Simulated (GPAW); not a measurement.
## WO3 (P4/nmm): G0W0 with GPAW, start to end

How does a plane-wave GW calculation on WO3 (P4/nmm) run from the first input to the gap?

Calculated with GPAW 26.7.0; LDA and many-body steps on it, plane waves.

The database entry behind the starting cell lists a temperature of 1200 K, so it need not match the best structure at ambient conditions.

## 1. Starting point

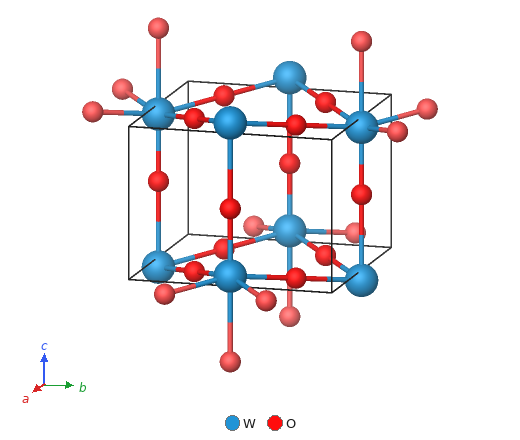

Start, viewed slightly off an axis; tungsten blue, oxygen red. Some periodic images of atoms are drawn too.

Coordinates:

```cif
data_structure
_symmetry_space_group_name_H-M 'P 1'
_symmetry_Int_Tables_number 1
_cell_length_a 5.3031
_cell_length_b 5.3031
_cell_length_c 3.9348
_cell_angle_alpha 90.000
_cell_angle_beta 90.000
_cell_angle_gamma 90.000
_cell_volume 110.66
loop_
_atom_site_label
_atom_site_type_symbol
_atom_site_fract_x
_atom_site_fract_y
_atom_site_fract_z
_atom_site_occupancy
W1 W 0.50000 0.00000 0.93360 1
W2 W 0.00000 0.50000 0.06640 1
O3 O 0.25000 0.75000 0.00000 1
O4 O 0.75000 0.75000 0.00000 1
O5 O 0.75000 0.25000 0.00000 1
O6 O 0.25000 0.25000 0.00000 1
O7 O 0.50000 0.00000 0.49400 1
O8 O 0.00000 0.50000 0.50600 1
```

The cell and positions come from the Crystallography Open Database and are kept as given unless a step says otherwise. Spin-orbit coupling is left out unless a step names it.

## 2. Ground state

This step: GPAW 26.7.0; DFT, LDA, plane waves, PAW.

The ground-state density comes first.

run.py

```python
import json
import numpy as np
from gpaw.mpi import world
from ase import Atoms
from gpaw import GPAW, PW, FermiDirac

atoms = Atoms(['W', 'W', 'O', 'O', 'O', 'O', 'O', 'O'],
    cell=[[5.3031000000, 0.0000000000, 0.0000000000],
      [0.0000000000, 5.3031000000, 0.0000000000],
      [0.0000000000, 0.0000000000, 3.9348000000]],
    scaled_positions=[[0.5000000000, 0.0000000000, 0.9336000000],
      [0.0000000000, 0.5000000000, 0.0664000000],
      [0.2500000000, 0.7500000000, 0.0000000000],
      [0.7500000000, 0.7500000000, 0.0000000000],
      [0.7500000000, 0.2500000000, 0.0000000000],
      [0.2500000000, 0.2500000000, 0.0000000000],
      [0.5000000000, 0.0000000000, 0.4940000000],
      [0.0000000000, 0.5000000000, 0.5060000000]],
    pbc=(True, True, True))
calc = GPAW(mode=PW(600),
    xc='LDA',
    kpts={'size': (4, 4, 6), 'gamma': True},
    occupations=FermiDirac(0.001),
    nbands=-10,
    convergence={'density': 1e-6, 'bands': -3},
    maxiter=100,
    txt='gs.txt')
atoms.calc = calc
res = {'energy': atoms.get_potential_energy()}
kpts = calc.get_ibz_k_points()
res['kpts'] = kpts
res['eigenvalues'] = [calc.get_eigenvalues(kpt=k) for k in range(len(kpts))]
res['n_electrons'] = calc.get_number_of_electrons()
calc.write('gs.gpw')

if world.rank == 0:
    with open('result.json', 'w') as f:
        json.dump(res, f, default=lambda x: x.tolist())
```

Run with:

```sh
$ mpirun -n 4 gpaw python run.py
```

Numbers of over 12 decimals in the logs are rounded to 6 here.

The program printed:

```text
__  _  _
 | _ |_)|_||  |
 |__||  | ||/\| - 26.7.0

Input parameters:
  mode=PW(ecut=600.0),
  convergence={'density': 1e-06, 'bands': -3},
  kpts=MonkhorstPack(size=(4, 4, 6), gamma=True),
  maxiter=100,
  nbands=-10,
  occupations=Occupations(name='fermi-dirac', width=0.001, fixmagmom=False),
  xc=XC(name='LDA')
  [... matrices ...]
Diagonalizing LCAO Hamiltonian
Converting LCAO to pw mode
    .------------.
   /|            |
  / |            |
 *  |   W        |
 | O|            |
 |  .------------.
 | W  O O    O  /
 |/  O     O   /
 *------------*

Atoms  # Å, Bohr magnetons
|   | symbol |        x |        y |        z |    initial magnetic moments |
| 0 |      W | 2.651550 | 0.000000 | 3.673529 | ( 0.0000,  0.0000,  0.0000) |
| 1 |      W | 0.000000 | 2.651550 | 0.261271 | ( 0.0000,  0.0000,  0.0000) |
| 2 |      O | 1.325775 | 3.977325 | 0.000000 | ( 0.0000,  0.0000,  0.0000) |
| 3 |      O | 3.977325 | 3.977325 | 0.000000 | ( 0.0000,  0.0000,  0.0000) |
| 4 |      O | 3.977325 | 1.325775 | 0.000000 | ( 0.0000,  0.0000,  0.0000) |
| 5 |      O | 1.325775 | 1.325775 | 0.000000 | ( 0.0000,  0.0000,  0.0000) |
| 6 |      O | 2.651550 | 0.000000 | 1.943791 | ( 0.0000,  0.0000,  0.0000) |
| 7 |      O | 0.000000 | 2.651550 | 1.991009 | ( 0.0000,  0.0000,  0.0000) |

Unit cell  # Å
| periodic |        x |        y |        z |  lengths |    angles |
|      yes | 5.303100 | 0.000000 | 0.000000 | 5.303100 | 90.000000 |
|      yes | 0.000000 | 5.303100 | 0.000000 | 5.303100 | 90.000000 |
|      yes | 0.000000 | 0.000000 | 3.934800 | 3.934800 | 90.000000 |

Number of symmetries: 8
Symmetry operations  # r_c * U_cc + t_c -> r_c
|   | kind |            matrix            |
| 0 |  E   |  1, 0, 0,  0, 1, 0,  0, 0, 1 |
| 1 |  σ   |  1, 0, 0,  0,-1, 0,  0, 0, 1 |
| 2 |  C2  |  0, 1, 0,  1, 0, 0,  0, 0,-1 |
| 3 |  S4  |  0, 1, 0, -1, 0, 0,  0, 0,-1 |
| 4 |  S4  |  0,-1, 0,  1, 0, 0,  0, 0,-1 |
| 5 |  C2  |  0,-1, 0, -1, 0, 0,  0, 0,-1 |
| 6 |  σ   | -1, 0, 0,  0, 1, 0,  0, 0, 1 |
| 7 |  C2  | -1, 0, 0,  0,-1, 0,  0, 0, 1 |

BZ-sampling:
  Number of BZ points: 96
  Number of IBZ points: 24

  Monkhorst-Pack size: [4, 4, 6]
  Monkhorst-Pack shift: [0.125, 0.125, 0.083333]

K-points  # in reciprocal-cell coordinates
|     |                                coordinates |     weight |
|   0 | (  0.00000000,   0.00000000,   0.00000000) | 0.01041667 |
|   1 | (  0.00000000,   0.00000000,   0.16666667) | 0.02083333 |
|   2 | (  0.00000000,   0.00000000,   0.33333333) | 0.02083333 |
|   3 | (  0.00000000,   0.00000000,   0.50000000) | 0.01041667 |
|   4 | (  0.25000000,   0.00000000,   0.00000000) | 0.04166667 |
|   5 | (  0.25000000,   0.00000000,   0.16666667) | 0.08333333 |
|   6 | (  0.25000000,   0.00000000,   0.33333333) | 0.08333333 |
|   7 | (  0.25000000,   0.00000000,   0.50000000) | 0.04166667 |
|   8 | (  0.25000000,   0.25000000,   0.00000000) | 0.04166667 |
|   9 | (  0.25000000,   0.25000000,   0.16666667) | 0.08333333 |
| ... |                                            |            |
|  23 | (  0.50000000,   0.50000000,   0.50000000) | 0.01041667 |

Plane wave coefficients: 3712
Cutoff: 600.0 eV

Spin-components: 1 (collinear spins)
Bands:           42
Projectors:      42
Spin-degeneracy: 2
Datatype:        complex128

  Storage: CPU
  Wave functions: 59_270_400 bytes (14_817_600 per core)
  Projectors: 39_513_600 bytes (9_878_400 per core)
  [... matrices ...]
Parallelization:
  kpt:    4
  domain: 1
  band:   1

Density:
  Valence electrons: 64.0
  Components: 1
  Grid points: [30 30 24]
  Charge: 0.0  # |e|

Potential:
  Grid points: [30 30 24]

species:
  W:
    name:    Tungsten
    Z:       74.0
    valence: 14
    core:    60
    charge:  0.0  # [|e|]
    compensation charges:
      type: gauss
      rc: 0.40  # [Å]
      lmax: 2
    cutoffs:
      filter: 2.36  # [Å]
      core: 3.02  # [Å]
    projectors
    | kind |    occ | energy [eV] | rcut [Å] |
    |   5s |  2.000 |     -79.053 |    1.344 |
    |   6s |  2.000 |      -5.886 |    1.344 |
    |   5p |  6.000 |     -43.417 |    1.355 |
    |   6p |  0.000 |      -1.469 |    1.355 |
    |   5d |  4.000 |      -4.693 |    1.228 |
    |    d |        |      22.518 |    1.228 |

    Using partial waves for W as LCAO basis

  O:
    name:    Oxygen
    Z:       8.0
    valence: 6
    core:    2
    charge:  0.0  # [|e|]
    compensation charges:
      type: gauss
      rc: 0.21  # [Å]
      lmax: 2
    cutoffs:
      filter: 1.17  # [Å]
      core: 0.83  # [Å]
    projectors
    | kind |    occ | energy [eV] | rcut [Å] |
    |   2s |  2.000 |     -23.752 |    0.688 |
    |   2p |  4.000 |      -9.195 |    0.598 |
    |    s |        |       3.459 |    0.688 |
    |    p |        |      18.016 |    0.598 |
    |    d |        |       0.000 |    0.619 |

    Using partial waves for O as LCAO basis

Reference energy: -889199.660838  # eV

eigensolver:
  PPCG
  Converge bands: -3
  niter=2

density mixing:
  MSR1-Mixer
  Pratt-step length: 0.05
  Maximum mixing coefficient: 0.75
  Old densities: 10
  SVD Regularization: 0.005
  Good broyden scale: 1.0
  Trust region scale: 1.0
  Backstep threshold: 4.0
  History deletion threshold: 6.0
  Fourier metric: weight=20.0, sigma=0.015

occupation numbers:
  Fermi-Dirac:
    width: 0.0010  # eV

poisson solver:
  ecut: 4800.0  # eV

xc functional:
  name: None

Initialization done in: 2.122 s

convergence criteria:
- Maximum integral of absolute [dens]ity change: 1e-06 electrons / valence electron
- Maximum [total energy] change in last 3 cyles: 0.0005 eV / valence electron
- Maximum integral of absolute [eigenst]ate change: 4e-08 eV^2 / valence electron
maximum number of iterations: 100

SCF iterations
|iter     |     time |      energy | eigst |  dens |
|iter:   1|  |  -90.960968 | +0.38 |       |
|iter:   2|  |  -87.185704 | -0.81 | -0.77 |
|iter:   3|  |  -78.964832 | +0.14 | -0.84 |
|iter:   4|  |  -78.807151 | -1.50 | -1.52 |
|iter:   5|  |  -78.760333 | -1.97 | -1.74 |
|iter:   6|  |  -78.755918 | -2.69 | -2.44 |
|iter:   7|  |  -78.755206c| -3.26 | -2.91 |
|iter:   8|  |  -78.755176c| -3.66 | -3.23 |
|iter:   9|  |  -78.755176c| -3.98 | -3.91 |
|iter:  10|  |  -78.755176c| -4.26 | -4.37 |
|iter:  11|  |  -78.755176c| -4.51 | -5.13 |
|iter:  12|  |  -78.755176c| -4.70 | -5.77 |
|iter:  13|  |  -78.755176c| -4.88 | -6.47c|
|iter:  14|  |  -78.755176c| -5.03 | -7.27c|
|iter:  15|  |  -78.755176c| -5.24 | -8.06c|
|iter:  16|  |  -78.755176c| -5.43 | -8.63c|
|iter:  17|  |  -78.755176c| -5.64 | -9.06c|
|iter:  18|  |  -78.755176c| -5.79 | -9.46c|
|iter:  19|  |  -78.755176c| -5.97 | -9.60c|
|iter:  20|  |  -78.755176c| -6.12 |-10.05c|
|iter:  21|  |  -78.755176c| -6.31 |-10.06c|
|iter:  22|  |  -78.755176c| -6.47 |-10.24c|
|iter:  23|  |  -78.755176c| -6.63 |-10.41c|
|iter:  24|  |  -78.755176c| -6.73 |-10.65c|
|iter:  25|  |  -78.755176c| -6.90 |-10.44c|
|iter:  26|  |  -78.755176c| -7.09 |-10.67c|
|iter:  27|  |  -78.755176c| -7.23 |-10.49c|
|iter:  28|  |  -78.755176c| -7.39 |-10.73c|
|iter:  29|  |  -78.755176c| -7.51c|-10.58c|

Converged in 29 steps
SCF loop duration: 39.575 s (1.365 s/step)
Energy contributions relative to reference atoms: (reference = -889199.660838)
  [... matrices ...]
Energy contributions:
  Kinetic:          53.055499
  Coulomb:         -68.175225
  Zero:              0.776769
  External:          0.000000
  Xc:              -64.412219
  Entropy:          -0.000000
  Spinorbit:         0.000000
  ----------------------------
  Free energy:     -78.755176
  Extrapolated:    -78.755176

dipole moment: (-34.900073, -34.900073, -44.030353)  # |e|*Ang

Fermi level: 2.961
Eigenvalues  # (at kpt = [0.000, 0.000, 0.000])
| band index |      eig [eV] | occ [0-2] |
|          0 |       -71.646 |     2.000 |
|        ... |               |           |
|         24 |         0.209 |     2.000 |
|         25 |         1.205 |     2.000 |
|         26 |         1.205 |     2.000 |
|         27 |         1.281 |     2.000 |
|         28 |         1.640 |     2.000 |
|         29 |         1.712 |     2.000 |
|         30 |         1.712 |     2.000 |
|         31 |         2.892 |     2.000 |
|         32 |         3.386 |     0.000 |
[...]
|         36 |         7.862 |     0.000 |
|         37 |         7.862 |     0.000 |
|         38 |         8.291 |     0.000 |
|         39 |         8.482 |     0.000 |
|        ... |               |           |
|         41 |         9.693 |     0.000 |

Gap: 0.483 eV
Transition (v -> c):
  (s=0, k=3, n=31, [0.00, 0.00, 0.50]) -> (s=0, k=0, n=32, [0.00, 0.00, 0.00])
Direct/indirect transitions are different
Direct gap: 0.495 eV
Transition at: (s=0, k=0, n=31, [0.00, 0.00, 0.00])
# Writing to gs.gpw (mode='')
  [... matrices ...]
```

Elapsed: 43 s, on 4 MPI ranks of Arm Neoverse V1, shared host; peak memory 0.87 GiB; 2.9 min of CPU time.

This step gave:

* total energy: -78.7552 eV
* gap: 0.4828 eV
* k of the valence top: 0, 0, 0.5
* k of the conduction bottom: 0, 0, 0
* least direct gap: 0.4948 eV

The gap is indirect, with the least direct gap 0.012 eV higher.

## 3. Empty states on the mesh, 2×2×4 mesh, 141 bands

The sums over transitions need many empty states on a uniform mesh; this step solves for them.

run.py

```python
import json
import numpy as np
from gpaw.mpi import world
from gpaw import GPAW

calc = GPAW('gs.gpw').fixed_density(kpts={'size': (2, 2, 4), 'gamma': True},
    nbands=164,
    convergence={'bands': 141},
    txt='nscf.txt')
calc.write('full.gpw', mode='all')
res = {}
kpts = calc.get_ibz_k_points()
res['kpts'] = kpts
res['eigenvalues'] = [calc.get_eigenvalues(kpt=k) for k in range(len(kpts))]
res['n_electrons'] = calc.get_number_of_electrons()

if world.rank == 0:
    with open('result.json', 'w') as f:
        json.dump(res, f, default=lambda x: x.tolist())
```

Run with:

```sh
$ mpirun -n 4 gpaw python run.py
```

The program printed:

```text
Diagonalizing LCAO Hamiltonian
Converting LCAO to pw mode
convergence criteria:
- Maximum integral of absolute [eigenst]ate change: 4e-08 eV^2 / valence electron
maximum number of iterations: 100

SCF iterations
|iter     |     time |      energy | eigst |  dens |
|iter:   1|  |             | +3.80 |       |
|iter:   2|  |             | +2.57 |       |
|iter:   3|  |             | +1.42 |       |
[...]
|iter:  10|  |             | -5.77 |       |
|iter:  11|  |             | -6.74 |       |
|iter:  12|  |             | -7.59c|       |
SCF steps: 12
  __  _  _
 | _ |_)|_||  |
 |__||  | ||/\| - 26.7.0

Input parameters:
  mode=PW(ecut=600.0),
  convergence={'bands': 141},
  gpts=array([30, 30, 24]),
  kpts=MonkhorstPack(size=(2, 2, 4), gamma=True),
  maxiter=100,
  nbands=164,
  occupations=Occupations(name='fermi-dirac', width=0.001, fixmagmom=False),
  parallel={},
  xc=XC(name='LDA')
# Writing to full.gpw (mode='all')
  [... matrices ...]

timing:  # [seconds]
  Total: 0.122  # ━━━━━━━━━━━━━━━━━━━━━━━━━━━━━━━━━━━━━━━━━━━━━━━━━━━━━━━━━━━
```

Run time: 49 s. Hardware: 4 MPI ranks; peak memory 0.88 GiB.

This step gave:

- gap: 0.4828 eV
- k of the valence top: 0, 0, 0.5
- k of the conduction bottom: 0, 0, 0
- least direct gap: 0.4948 eV
- k points computed: 9
- lowest point of the top converged band, above the valence top: 52.6978 eV

On this mesh the gap is 0.483 eV.

## 4. Screening and self-energy, 2×2×4 mesh, 131 bands, screening to 65 eV

Now the one-shot GW correction: screening in the RPA, then the self-energy of the levels asked for.

This step: G0W0 on LDA, plane waves, PAW.

run.py

```python
import json
import numpy as np
from gpaw.mpi import world
from gpaw.response.g0w0 import G0W0

gw = G0W0('full.gpw',
    filename='gw',
    kpts=[0, 2],
    bands=(30, 34),
    ecut=65,
    nbands=131,
    integrate_gamma='WS',
    ppa=True)
gw.calculate()
res = {mode: {k: v for k, v in r.items() if k != 'sigma_eskwn'}
       for mode, r in gw.all_results.items()}

if world.rank == 0:
    with open('result.json', 'w') as f:
        json.dump(res, f, default=lambda x: x.tolist())
```

Run with:

```sh
$ mpirun -n 4 gpaw python run.py
```

The program printed:

```text
Using integrator: PointIntegrator
FrequencyGridDescriptor(from 0.000+0.000j to 0.000+27.211j eV, 2 points)
Nonperiodic BCs:  [False False False]
Using integrator: PointIntegrator
FrequencyGridDescriptor(from 0.000+0.000j to 0.000+27.211j eV, 2 points)
Nonperiodic BCs:  [False False False]
  ___  _ _ _
 |   || | | |
 | | || | | |
 |__ ||_____|
 |___|

BZ k-points: Symmetries present (total): 8

  [... matrices ...]
16 k-points: 2 x 2 x 4 Monkhorst-Pack grid + [1/4,1/4,1/8]
9 k-points in the irreducible part of the Brillouin zone
       k-points in crystal coordinates                weights
   0:     0.00000000    0.00000000    0.00000000          1/16
   1:     0.00000000    0.00000000    0.25000000          2/16
   2:     0.00000000    0.00000000    0.50000000          1/16
   3:     0.50000000    0.00000000    0.00000000          2/16
   4:     0.50000000    0.00000000    0.25000000          4/16
   5:     0.50000000    0.00000000    0.50000000          2/16
   6:     0.50000000    0.50000000    0.00000000          1/16
   7:     0.50000000    0.50000000    0.25000000          2/16
   8:     0.50000000    0.50000000    0.50000000          1/16

Distributing spins, k-points and bands (1 x 2 x 4) over 4 processes
Number of blocks: 1

Quasi particle states:
k-points (IBZ indices): [0, 2]
Band range: (30, 34)
  [... matrices ...]
Computational parameters:
Plane wave cut-off: 65 eV
Number of bands: 131
Coulomb cutoff: None
Broadening: 0.1 eV

fxc modes: GW
Kernel: RPA
Using Godby-Needs plasmon-pole approximation:
  Fitting energy: i*E0, E0 = 1.000 Hartree
Summing all q:

Calculating screened Coulomb potential
No Coulomb truncation
FrequencyGridDescriptor(from 0.000+0.000j to 0.000+27.211j eV, 2 points)
Removing empty qpoint cache files...

Calculating chi0 body with:
    Ground state adapter containing:
    Number of spins: 1
    Number of kpoints: 16
    Number of irreducible kpoints: 9
    Number of completely occupied states: 32
    Number of partially occupied states: 32
    Occupied states memory: 10.546875 M / cpu

    Linear response parametrization:
    q_c: [0.0, 0.0, 0.0]
    Number of frequency points: 2
    Planewave cutoff: 65.0
    Number of bands: 131
    Number of planewaves: 137
    Broadening (eta): 1e-06
    comm.size: 4
    kncomm.size: 4
    blockcomm.size: 1

    Memory estimate of potentially large arrays:
        chi0_wGG: 0.572784 M / cpu
Integrating chi0 body.

Symmetries of q_c:
    Direct symmetries (Uq -> q): 8
    Indirect symmetries (TUq -> q): 8
In total 16 allowed symmetries.

  [... matrices ...]
9 groups of equivalent kpoints. 43.75% reduction.

Integral kind: response function
Integrating chi0 head and wings.

Symmetries of q_c:
    Direct symmetries (Uq -> q): 8
    Indirect symmetries (TUq -> q): 8
In total 16 allowed symmetries.

  [... matrices ...]
9 groups of equivalent kpoints. 43.75% reduction.

Integral kind: response function wings

Calculating chi0 body with:
    Ground state adapter containing:
    Number of spins: 1
    Number of kpoints: 16
    Number of irreducible kpoints: 9
    Number of completely occupied states: 32
    Number of partially occupied states: 32
    Occupied states memory: 10.546875 M / cpu

    Linear response parametrization:
[... the further q-points ...]

Results:
f:      Occupation numbers
eps:     KS-eigenvalues [eV]
vxc:     KS vxc [eV]
exx:     Exact exchange [eV]
sigma:   Self-energies [eV]
dsigma:  Self-energy derivatives
Z:       Renormalization factors
qp:      QP-energies [eV]

k-point 0 (0): (0.000, 0.000, 0.000)                GW
band       f     eps     vxc     exx   sigma  dsigma       Z      qp
                                                                   GW
  30   1.000   1.712 -21.137 -26.019   5.105  -0.318   0.759   1.881
  31   1.000   2.892 -21.675 -26.626   5.270  -0.321   0.757   3.133
  32   0.000   3.386 -20.522 -14.987  -3.552  -0.226   0.815   5.003
  33   0.000   4.409 -20.579 -15.528  -3.073  -0.235   0.809   6.010

k-point 1 (2): (0.000, 0.000, 0.500)                GW
band       f     eps     vxc     exx   sigma  dsigma       Z      qp
                                                                   GW
  30   1.000   2.531 -21.526 -26.208   5.008  -0.322   0.756   2.778
  31   1.000   2.904 -21.690 -26.643   5.273  -0.321   0.757   3.145
  32   0.000   3.400 -20.498 -14.952  -3.563  -0.226   0.815   5.016
  33   0.000   6.751 -23.043 -17.274  -3.351  -0.265   0.790   8.662
```

It took 49 s on 4 MPI ranks; peak memory 1.4 GiB.

This step gave:

- G0W0 gap on the points computed: 1.858 eV
- least direct G0W0 gap on the computed points: 1.870 eV
- Z at the valence top: 0.7569
- Z at the conduction bottom: 0.8153
- starting gap on the mesh: 0.4828 eV
- k of the valence top: 0, 0, 0.5
- k of the conduction bottom: 0, 0, 0

The gap on the mesh goes from 0.48 eV to 1.86 eV, a correction of +1.37 eV.

Limits: finite bands, cutoff and mesh; no spin-orbit coupling; coarse k mesh. v1 is the top filled band, c1 the lowest empty one. Levels before and after the correction, in eV, zero at the valence-band top of each column:

|  | conduction bottom | valence top |
| --- | --- | --- |
| Kohn-Sham | 0.48 | 0.00 |
| G0W0 | 1.86 | 0.00 |

|  | level | energy (eV) |
| --- | --- | --- |
| Kohn-Sham | Γ v2 | -1.192 |
| Kohn-Sham | Γ v1 | -0.012 |
| Kohn-Sham | Γ c1 | 0.483 |
| Kohn-Sham | Γ c2 | 1.506 |
| Kohn-Sham | (0 0 0.5) v2 | -0.372 |
| Kohn-Sham | (0 0 0.5) v1 | 0.000 |
| Kohn-Sham | (0 0 0.5) c1 | 0.496 |
| Kohn-Sham | (0 0 0.5) c2 | 3.847 |
| G0W0 | Γ v2 | -1.264 |
| G0W0 | Γ v1 | -0.012 |
| G0W0 | Γ c1 | 1.858 |
| G0W0 | Γ c2 | 2.865 |
| G0W0 | (0 0 0.5) v2 | -0.368 |
| G0W0 | (0 0 0.5) v1 | 0.000 |
| G0W0 | (0 0 0.5) c1 | 1.871 |
| G0W0 | (0 0 0.5) c2 | 5.517 |

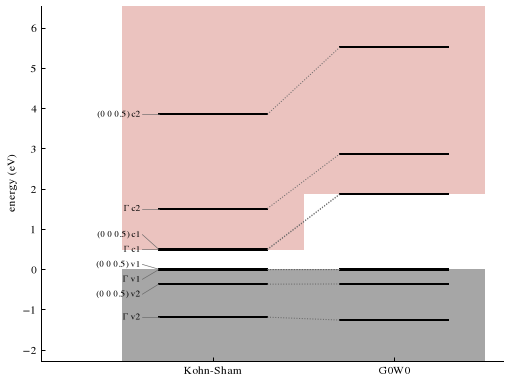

Levels before and after the correction. Shaded: valence and conduction bands.

## 5. Where the time went

Times are wall times on 4 MPI ranks of Arm Neoverse V1, shared host, good to a factor of about two.

| step | time | share | memory (GiB) |
| --- | --- | --- | --- |
| ground state | 43 s | 31 % | 0.87 |
| empty states on the mesh | 49 s | 35 % | 0.88 |
| screening and self-energy | 49 s | 35 % | 1.4 |

## 6. Results

```
LDA gap              : 0.48 eV, indirect (only 12 meV under the direct gap)
G0W0 gap on the mesh : 1.86 eV
GW settings          : 2×2×4 mesh, 131 bands, screening to 65 eV, Godby-Needs plasmon pole
known limits         : not at the basis limit; no spin-orbit coupling; coarse k mesh
```

What this shows: G0W0 moves the gap on the mesh from 0.48 eV to 1.86 eV (+1.37 eV), with Z of 0.76 and 0.82 at the edges. Only 2 of the mesh's irreducible points were corrected, so a valley elsewhere could overtake. Bands and cutoff are finite, so the gap is not at the basis limit. The miss can reach some tenths of an eV and take either sign; the mesh is an error of its own. These stock PAW sets were not made for GW; the filled d or f shell of W lies in the frozen core, which bears on start and correction. In the G0W0 run levels were corrected at 2 k points alone, so a gap called «on the mesh» is the least over those, and an edge elsewhere would be missed. The 2×2×4 mesh is coarse for this cell, which bears on the long-range parts of exchange and screening. The many-body steps are scalar-relativistic: spin-orbit coupling is not in them.

[Paths, hosts, dates, memory and timing lines, banners, echoed tables and standing remarks are left out of the program output.]

[Logs are printed without paths, hosts, clocks, repeated set-up lines and the standing remarks that a program may print on its own settings, such as how far it seeks lower states.]

[Runs of the session that timed out or met a known fault of the program may be left out.]

[Hosts, paths, dates, database ids (printed as entryN), source tags and the programs' standing remarks are cut or masked in the printed files.]
